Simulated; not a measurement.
## C3H9Al: single-point calculation

System: C3H9Al.
Method: RKS PBE0-D4/def2-TZVPP.

The geometry is a transition state. The reaction was set up to form C2–H4 and to break Al1–C2 and C3–H4 (atoms counted from 1 in the order of the input); sticks are drawn by distance alone. The geometry comes from this level: PBE0-D4/def2-TZVP.

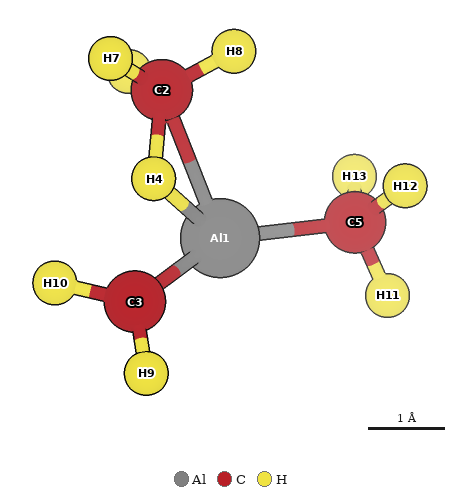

*The input geometry (ball-and-stick view, seen at a tilt; atoms are numbered from 1 in the order of the input). Sticks mark near contacts.*

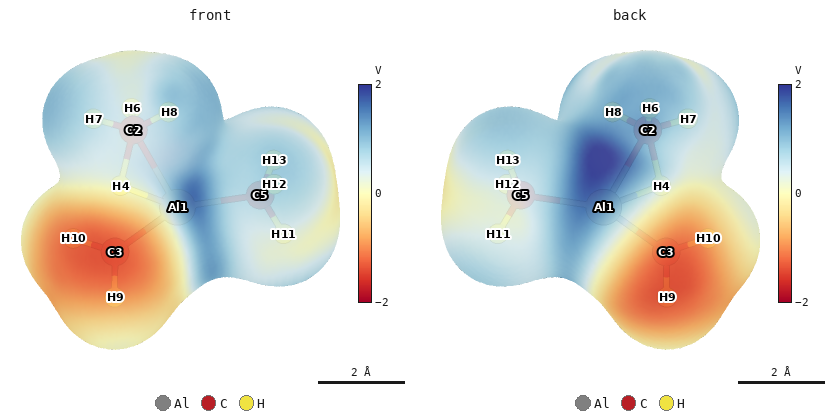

*The molecular electrostatic potential painted on the density surface at 0.002 e/bohr³, seen face on and from behind; red is negative and blue positive.*

A positive charge is drawn to the negative regions and a negative charge to the positive ones.

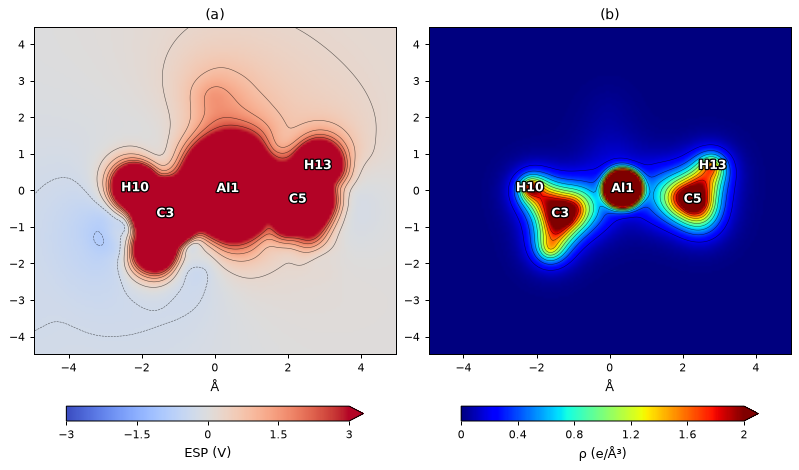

*(a) electrostatic potential; (b) total electron density on the plane of atoms C3, Al1 and C5.*

The section cuts through Al, C and H sites. C–Al (1.83 Å): ρ is about 0.81 e/Å³ halfway. C–H (1.09 Å): ρ at the midpoint is about 1.9 e/Å³. C–Al (1.95 Å): ρ is about 0.72 e/Å³ halfway.

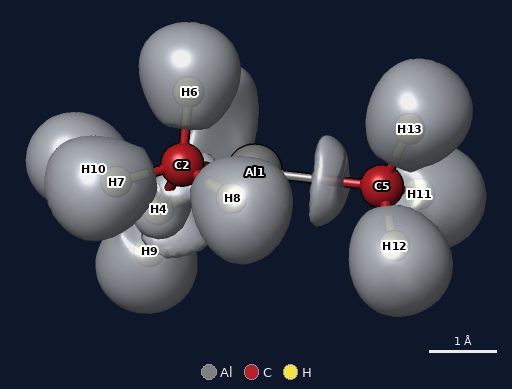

*Isosurface of the ELF at 0.85 (grey), seen from the side. Core shells and regions of very low density are left out.*

Values along some short contacts: C–Al (1.83 Å): the ELF peaks at about 0.90 between the atoms (a shared but strongly polarised pair).

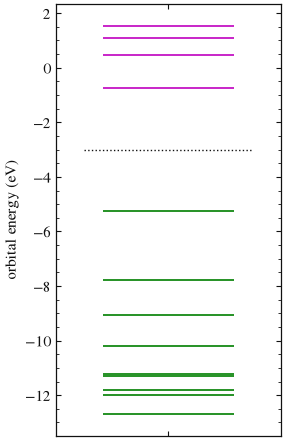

*Orbital energies near the frontier; the dotted line parts filled from empty levels, and levels within 0.02 eV of each other stand side by side.*

Highest filled −5.26 eV, lowest empty −0.75 eV, 4.51 eV apart.

The input that produced these results follows, with the program's output.

## Input file
```yaml
crystal:
  periodic: [false, false, false]
  atoms:
    - {symbol: Al, position_ang: [-0.559673, -0.082134, -0.342660]}
    - {symbol: C, position_ang: [0.723711, 0.114131, 1.424586]}
    - {symbol: C, position_ang: [-0.583958, -1.907417, -0.169353]}
    - {symbol: H, position_ang: [0.507174, -0.993275, 0.672628]}
    - {symbol: C, position_ang: [-0.339830, 1.486218, -1.476752]}
    - {symbol: H, position_ang: [-0.010044, 0.650026, 2.035335]}
    - {symbol: H, position_ang: [1.269586, -0.532742, 2.117231]}
    - {symbol: H, position_ang: [1.445890, 0.824838, 1.014819]}
    - {symbol: H, position_ang: [-0.700720, -2.651476, -0.956667]}
    - {symbol: H, position_ang: [-0.868495, -2.317731, 0.802843]}
    - {symbol: H, position_ang: [-0.928926, 1.390516, -2.392769]}
    - {symbol: H, position_ang: [0.707696, 1.621037, -1.761938]}
    - {symbol: H, position_ang: [-0.662312, 2.398210, -0.967102]}
basis:
  gaussian: {orbitals: def2-TZVPP}
hamiltonian: {xc: pbe0, dispersion: d4}
output: {orbitals: {seedname: orbitals}}
```

Launched with:
```bash
dft run in.yaml --threads 4 --pin off --events-out ev --progress --plain --max-ram 9574MiB
```

## The program's output
```
Functional definition: PBE0
  name "PBE0"
  cite "Adamo & Barone, J. Chem. Phys. 110, 6158 (1999) doi:10.1063/1.478522"
  cite "Perdew, Burke & Ernzerhof, Phys. Rev. Lett. 77, 3865 (1996) doi:10.1103/PhysRevLett.77.3865"
  parent pbe
  parameter a = 0.25
  parameter kappa = 0.804
  parameter beta = 0.06672455060314922
  exchange = (1 - a)*pbe_x(kappa = kappa, mu = beta*pi^2/3) + a*exact_x
  correlation = pbe_c(beta = beta)
1371 factors; their error is unknown
mean field evaluation 1: about -9829.6499 eV, gradient 8.4e1 eV
mean field evaluation 2: about -9813.0647 eV, gradient 1.0e2 eV
mean field evaluation 4: about -9846.1240 eV, gradient 8.9e0 eV
mean field evaluation 8: about -9846.3149 eV, gradient 3.0e-1 eV
mean field evaluation 16: about -9846.3154 eV, gradient 1.2e-4 eV
mean field -9846.31543221 eV, -361.8454180615 hartree, gradient 2.9e-5 eV, S^2 0.000000; 0 other end points of the search recorded, 0 dependent functions left out
reference -9846.31546764 eV, -361.8454193633 hartree; 20, 20 occupied and 241, 241 virtual orbitals, 1371 factors
Total energy: -9846.49934879 eV, -361.8521768709 hartree
```

## Summary

- outcome: converged
- total energy: −9846.4993 eV
- mean-field energy: −9846.3155 eV
- dispersion energy: −0.1839 eV
- SCF solution under orbital rotations: stable
- HOMO: −5.26 eV
- LUMO: −0.75 eV
- hardware: 4 threads of Arm Neoverse V2, 23 GiB of memory available, shared host
- wall time: 2.3 s (CPU time 8.4 s)
- peak memory: 0.57 GiB
